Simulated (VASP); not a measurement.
**ZrO2: structure and properties in VASP**

Wanted: the relaxed cell of ZrO2 and its properties. The steps: relaxing cell and atoms (optB86b-vdW), second relaxation, single point with fields (optB86b-vdW), band structure (optB86b-vdW), total and projected DOS (optB86b-vdW), volume scan with optB86b-vdW and fit for optB86b-vdW. The start is a cell from a database of measured crystal structures.

Method: optB86b-vdW; plane waves and PAW (Zr_sv, O), in VASP 6.6.1.

## 1. The starting structure

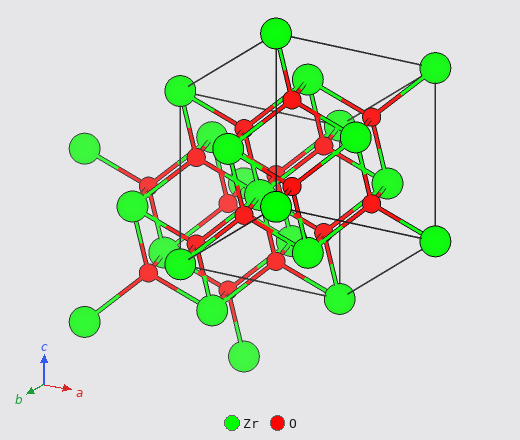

The starting structure, seen from a free direction (zirconium green, oxygen red). 1×2×1 cells are drawn. This picture shows the conventional cell, with its axes. Some periodic images of atoms are drawn too.

Structure file:

```xyz
3
Lattice="0.0000 2.5717 2.5717 2.5717 0.0000 2.5717 2.5717 2.5717 0.0000" Properties=species:S:1:pos:R:3 pbc="T T T"
Zr    0.0000    0.0000    0.0000
O     1.2858    1.2858    1.2858
O     3.8575    3.8575    3.8575
```

## 2. Relaxing cell and atoms (optB86b-vdW)

Properties are meant for the cell that this level of theory prefers, so cell and atoms are relaxed first (ISIF = 3) until forces and stress are small; EDIFFG sets the threshold. optB86b-vdW pairs nonlocal correlation with a less repulsive exchange of B86b form. LUSE_VDW switches on a nonlocal correlation term for dispersion.

The input, INCAR:

```
SYSTEM = ZrO2
PREC = Accurate
ENCUT = 520
EDIFF = 1E-06
NELM = 100
ISMEAR = 0
SIGMA = 0.05
LREAL = .FALSE.
ALGO = Normal
GGA = MK
AGGAC = 0
LUSE_VDW = .TRUE.
PARAM1 = 0.1234
PARAM2 = 1
LASPH = .TRUE.
NBANDS = 18
LORBIT = 11
LWAVE = .FALSE.
LCHARG = .FALSE.
KPAR = 2
IBRION = 2
NSW = 60
ISIF = 3
EDIFFG = -0.01
```

The input, POSCAR:

```
ZrO2
1.0
    0.0000000000      2.5716750000      2.5716750000
    2.5716750000      0.0000000000      2.5716750000
    2.5716750000      2.5716750000      0.0000000000
Zr O
1 2
Direct
    0.0000000000      0.0000000000      0.0000000000
    0.2500000000      0.2500000000      0.2500000000
    0.7500000000      0.7500000000      0.7500000000
```

The input, KPOINTS:

```
Automatic mesh
0
Gamma
7 7 7
0 0 0
```

The projector-augmented-wave data sets are Zr_sv and O (PBE family, release 64).

Command:

```sh
> mpirun -np 2 vasp_std
```

Output:

```text
[banner, memory and clock lines left out]
running    2 mpi-ranks, on    1 nodes
 distrk:  each k-point on    1 cores,    2 groups
 distr:  one band on    1 cores,    1 groups

 POSCAR found type information on POSCAR ZrO
 POSCAR found :  2 types and       3 ions
|                                                                             |
|               ----> ADVICE to this user running VASP <----                  |
|                                                                             |
|     You have switched on vdW-DFT.                                           |
|     This routine was written and supplied by Jiri Klimes. We recommend      |
|     that you carefully read and cite the following publications:            |
|       J. Klimes, D.R. Bowler, A. Michelides                                 |
|          J. Phys.: Cond Matt. 22 022201 (2010)                              |
|       J. Klimes, D.R. Bowler, A. Michelides                                 |
|          Phys. Rev. B. 83, 195131 (2011)                                    |
|     and references therein.                                                 |
|                                                                             |

|                                                                             |
|               ----> ADVICE to this user running VASP <----                  |
|                                                                             |
|     You enforced a specific xc type in the INCAR file but a different       |
|     [... a line on the potential file left out ...]
|     I HOPE YOU KNOW WHAT YOU ARE DOING!                                     |
|                                                                             |

 LDA part: xc-table for (Slater+PW92), standard interpolation
 POSCAR, INCAR and KPOINTS ok, starting setup
 FFT: planning ... GRIDC
 FFT: planning ... GRID_SOFT
 FFT: planning ... GRID
 WAVECAR not read
 entering main loop
       N       E                     dE             d eps       ncg     rms          rms(c)
DAV:   1     0.187677803794E+03    0.18768E+03   -0.14262E+04   720   0.137E+03
DAV:   2    -0.214465322268E+02   -0.20912E+03   -0.20228E+03   948   0.352E+02
DAV:   3    -0.295228256409E+02   -0.80763E+01   -0.80503E+01  1002   0.678E+01
DAV:   4    -0.296994402463E+02   -0.17661E+00   -0.17648E+00  1008   0.782E+00
DAV:   5    -0.297023541444E+02   -0.29139E-02   -0.29138E-02   894   0.927E-01    0.228E+01
DAV:   6    -0.233728298197E+02    0.63295E+01   -0.26611E+01   748   0.412E+01    0.808E+00
DAV:   7    -0.233032756071E+02    0.69554E-01   -0.14060E+00   952   0.854E+00    0.621E+00
DAV:   8    -0.232622886573E+02    0.40987E-01   -0.23302E-01   732   0.462E+00    0.705E-01
DAV:   9    -0.232605395756E+02    0.17491E-02   -0.20369E-02   950   0.106E+00    0.417E-01
DAV:  10    -0.232617771808E+02   -0.12376E-02   -0.46199E-03   744   0.693E-01    0.199E-01
DAV:  11    -0.232617769794E+02    0.20142E-06   -0.14464E-03   720   0.356E-01    0.164E-01
DAV:  12    -0.232616940967E+02    0.82883E-04   -0.29484E-04   774   0.154E-01    0.510E-03
DAV:  13    -0.232616946461E+02   -0.54941E-06   -0.45302E-06   892   0.198E-02
   1 F= -.23261695E+02 E0= -.23261695E+02  d E =-.232617E+02
 curvature:   0.00 expect dE= 0.000E+00 dE for cont linesearch  0.000E+00
 trial: gam= 0.00000 g(F)=  0.153E-47 g(S)=  0.981E-01 ort = 0.000E+00 (trialstep = 0.100E+01)
 search vector abs. value=  0.981E-01
 bond charge predicted
       N       E                     dE             d eps       ncg     rms          rms(c)
DAV:   1    -0.239683527675E+02   -0.70666E+00   -0.22949E+01   758   0.455E+01    0.991E+00
DAV:   2    -0.233425528903E+02    0.62580E+00   -0.18686E+00   792   0.111E+01    0.356E+00
DAV:   3    -0.232265866968E+02    0.11597E+00   -0.45936E-01   950   0.550E+00    0.814E-01
DAV:   4    -0.232294801159E+02   -0.28934E-02   -0.47668E-02  1082   0.140E+00    0.791E-01
DAV:   5    -0.232361004529E+02   -0.66203E-02   -0.52103E-03  1164   0.404E-01    0.341E-01
DAV:   6    -0.232389745148E+02   -0.28741E-02   -0.50374E-03  1124   0.362E-01    0.456E-02
DAV:   7    -0.232389682192E+02    0.62956E-05   -0.42716E-05   778   0.551E-02    0.256E-02
DAV:   8    -0.232389796999E+02   -0.11481E-04   -0.14883E-05   810   0.398E-02    0.119E-02
DAV:   9    -0.232389790738E+02    0.62612E-06   -0.74500E-07   388   0.972E-03
   2 F= -.23238979E+02 E0= -.23238979E+02  d E =0.227156E-01
 trial-energy change:    0.022716  1 .order    0.025705   -0.098103    0.149514
 step:   0.4138(harm=  0.3962)  dis= 0.00000  next Energy=   -23.282202 (dE=-0.205E-01)
 bond charge predicted
       N       E                     dE             d eps       ncg     rms          rms(c)
DAV:   1    -0.235190908467E+02   -0.28011E+00   -0.77324E+00   776   0.268E+01    0.550E+00
DAV:   2    -0.233246116612E+02    0.19448E+00   -0.71185E-01   844   0.685E+00    0.221E+00
DAV:   3    -0.232799828543E+02    0.44629E-01   -0.13838E-01   946   0.313E+00    0.435E-01
DAV:   4    -0.232794773482E+02    0.50551E-03   -0.24262E-02  1090   0.103E+00    0.428E-01
DAV:   5    -0.232810825307E+02   -0.16052E-02   -0.11219E-03  1100   0.218E-01    0.242E-01
DAV:   6    -0.232825092875E+02   -0.14268E-02   -0.25651E-03  1104   0.263E-01    0.267E-02
DAV:   7    -0.232825054956E+02    0.37919E-05   -0.31966E-05   778   0.417E-02    0.222E-02
DAV:   8    -0.232825085505E+02   -0.30549E-05   -0.85470E-06   790   0.301E-02    0.670E-03
DAV:   9    -0.232825087272E+02   -0.17670E-06   -0.23214E-07   366   0.495E-03
   3 F= -.23282509E+02 E0= -.23282509E+02  d E =-.208141E-01
 curvature:  -0.20 expect dE=-0.252E-05 dE for cont linesearch -0.252E-05
 trial: gam=-0.01126 g(F)=  0.984E-50 g(S)=  0.127E-04 ort = 0.112E-02 (trialstep = 0.883E+00)
 search vector abs. value=  0.175E-08
 reached required accuracy - stopping structural energy minimisation
```

Wall time 82 s (2 MPI ranks of Intel Xeon 6975P-C (Granite Rapids), shared host); peak memory 0.63 GiB.

The logs omit lines about the potential files and the build; timing stands in the text.

From OUTCAR (step 2):

```text
ion  position               nearest neighbor table
   1  0.000  0.000  0.000-   3 2.23   3 2.23   3 2.23   2 2.23   3 2.23   2 2.23   2 2.23   2 2.23

  LATTYP: Found a face centered cubic cell.
 ALAT       =     5.1433500000

 Subroutine GETGRP returns: Found 48 space group operations
 (whereof 48 operations were pure point group operations)

The static configuration has the point symmetry O_h .

 Found     20 irreducible k-points:

   k-points           NKPTS =     20   k-points in BZ     NKDIM =     20   number of bands    NBANDS=     18

   dimension x,y,z NGX =    28 NGY =   28 NGZ =   28
   dimension x,y,z NGXF=    56 NGYF=   56 NGZF=   56

   ENCUT  =  520.0 eV  38.22 Ry    6.18 a.u.   6.76  6.76  6.76*2*pi/ulx,y,z

   NELECT =      24.0000    total number of electrons

 k-points in reciprocal lattice and weights: Automatic mesh
   0.00000000  0.00000000  0.00000000       0.003
   0.14285714  0.00000000  0.00000000       0.023
   0.28571429  0.00000000  0.00000000       0.023
   0.42857143  0.00000000  0.00000000       0.023
   0.14285714  0.14285714  0.00000000       0.017
   0.28571429  0.14285714  0.00000000       0.070
   0.42857143  0.14285714  0.00000000       0.070
  -0.42857143  0.14285714  0.00000000       0.070
  -0.28571429  0.14285714  0.00000000       0.070
[...]
-0.42857143  0.42857143  0.14285714       0.070
  -0.28571429  0.42857143  0.14285714       0.070

 average (electrostatic) potential at core
       1 -75.9338       2 -66.6695       3 -66.6695

 E-fermi :   7.1970

 k-point     1 :       0.0000    0.0000    0.0000
  band No.  band energies     occupation
    ...
      8       1.8707      2.00000
      9       1.8707      2.00000
     10       6.5374      2.00000
     11       6.5374      2.00000
     12       6.5374      2.00000
     13      10.4163      0.00000
     14      10.4164      0.00000
     15      13.6067      0.00000
     16      16.4145      0.00000
     17      16.4145      0.00000
    ...

 k-point     2 :       0.1429    0.0000    0.0000
  band No.  band energies     occupation
    ...
      8       2.0632      2.00000
      9       2.4043      2.00000
     10       6.0761      2.00000
     11       6.1903      2.00000
     12       6.1903      2.00000
     13      10.7669      0.00000
     14      10.7669      0.00000
     15      14.1492      0.00000
     16      15.8170      0.00000
     17      16.1292      0.00000
    ...

 k-point     3 :       0.2857    0.0000    0.0000
  band No.  band energies     occupation
    ...
      8       2.5007      2.00000
      9       3.5622      2.00000
     10       5.2456      2.00000
     11       5.6626      2.00000
     12       5.6626      2.00000
     13      11.1574      0.00000
     14      11.1574      0.00000
     15      13.6214      0.00000
     16      15.6716      0.00000
     17      15.6716      0.00000
    ...

Total vdW correction in eV:      3.8507597

  Total       -0.0162389     -0.0162389     -0.0162389      0.0000000      0.0000000      0.0000000
  in kB       -0.7870658     -0.7870658     -0.7870658      0.0000000      0.0000000      0.0000000
  external PRESSURE =      -0.7870658 kB  Pullay stress =       0.0000000 kB

  energy-cutoff  :      520.00
  volume of cell :       33.06
      direct lattice vectors                 reciprocal lattice vectors
     0.000000000  2.547274316  2.547274316    -0.196288243  0.196288243  0.196288243
     2.547274316  0.000000000  2.547274316     0.196288243 -0.196288243  0.196288243
     2.547274316  2.547274316 -0.000000000     0.196288243  0.196288243 -0.196288243

 POSITION                                       TOTAL-FORCE (eV/Angst)
 -----------------------------------------------------------------------------------
      0.00000      0.00000      0.00000        -0.000000      0.000000     -0.000000
      1.27364      1.27364      1.27364         0.000000     -0.000000      0.000000
      3.82091      3.82091      3.82091        -0.000000     -0.000000     -0.000000
 -----------------------------------------------------------------------------------
    total drift:                                0.000000      0.000000      0.000000

  FREE ENERGIE OF THE ION-ELECTRON SYSTEM (eV)
  ---------------------------------------------------
  free  energy   TOTEN  =       -23.2825087272 eV

  energy  without entropy=      -23.2825087271  energy(sigma->0) =      -23.28250873

Total vdW correction in eV:      3.8507826

 reached required accuracy - stopping structural energy minimisation

 total charge
# of ion       s       p       d       tot
------------------------------------------
    1        2.167   6.049   1.301   9.517
    2        1.558   3.535   0.000   5.093
    3        1.558   3.535   0.000   5.093
--------------------------------------------------
tot          5.283  13.119   1.301  19.702

[... 3 further parts left out ...]
```

CONTCAR:

```
ZrO2
   1.00000000000000
     0.0000000000000000    2.5472743156035009    2.5472743156035009
     2.5472743156035009    0.0000000000000000    2.5472743156035009
     2.5472743156035009    2.5472743156035009   -0.0000000000000000
  Zr              O
     1     2
Direct
     0.0000000000000000    0.0000000000000000    0.0000000000000000
     0.2500000000000000    0.2500000000000000    0.2500000000000000
     0.7500000000000000    0.7500000000000000    0.7500000000000000
```

The gap is read on the k-mesh alone, so it is an upper bound where the band edges lie off the mesh. The PAW data sets were made with PBE, which is usual practice but a small mismatch for other functionals. The run keeps the 48 symmetry operations of its start, so it cannot find a distortion of lower symmetry.

Relaxation path:

| step | energy less that of the first step (eV) | largest force (eV/Å) | pressure (GPa) | volume (Å³) |
| --- | --- | --- | --- | --- |
| 1 | 0.0000 | 0.0000 | -6.72 | 34.02 |
| 2 | 0.0227 | 0.0000 | 10.97 | 31.73 |
| 3 | -0.0208 | 0.0000 | -0.08 | 33.06 |

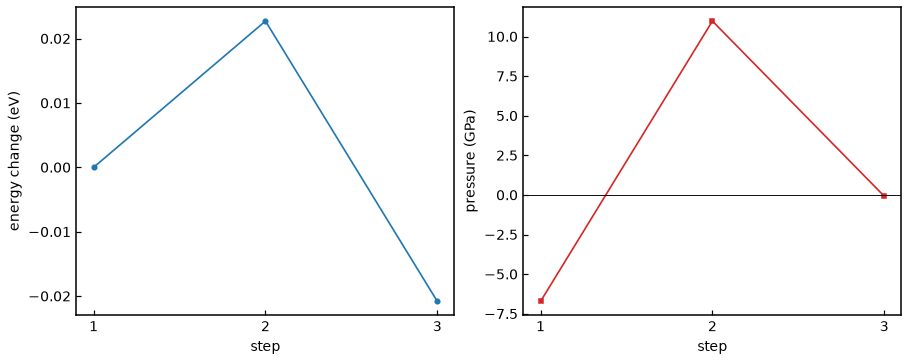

Energy and pressure along the relaxation.

| conventional cell, symmetrised | before | after | change |
| --- | --- | --- | --- |
| a (Å) | 5.143 | 5.095 | -0.9 % |
| b (Å) | 5.143 | 5.095 | -0.9 % |
| c (Å) | 5.143 | 5.095 | -0.9 % |
| volume (Å³/atom) | 11.34 | 11.02 | -2.8 % |

The relaxed structure:

```
Zr O
1.0
     0.00000    2.54727    2.54727
     2.54727    0.00000    2.54727
     2.54727    2.54727    0.00000
Zr O
1 2
Direct
  0.00000 0.00000 0.00000
  0.25000 0.25000 0.25000
  0.75000 0.75000 0.75000
```

This step gave:

```
electrons                       : 24
bands                           : 18
irreducible k points            : 20
symmetry operations             : 48
free energy (TOTEN)             : -23.28 eV
Fermi energy                    : 7.197 eV
pressure                        : -0.07871 GPa
metallic                        : no
valence top at k                : -0.4286, 0.4286, 0
conduction bottom at k          : 0, 0, 0
least direct gap at k           : 0, 0, 0
SCF cycles over all ionic steps : 31
gap on the k-mesh               : 3.431 eV
least direct gap on the k-mesh  : 3.879 eV
```

It ends with forces that vanish by symmetry and a pressure of -0.08 GPa. The volume lies -2.8 % from that of the database's start, which holds the thermal and zero-point expansion of its experiment.

(Continued in part 2 of 4.)

[Lines on the potential files, build, host, timing and source positions are cut from VASP's logs without a mark.]

[Logs are printed without paths, hosts, clocks, repeated set-up lines and the standing remarks that a program may print on its own settings, such as how far it seeks lower states.]

[Hosts, paths, dates, database ids (printed as entryN), source tags and the programs' standing remarks are cut or masked in the printed files.]

[A measured line is paired with the nearest computed mode of its activity, which favours agreement.]

[In band tables of VASP the shares of atoms and orbitals are scaled to a sum of 1 inside the atoms' spheres.]
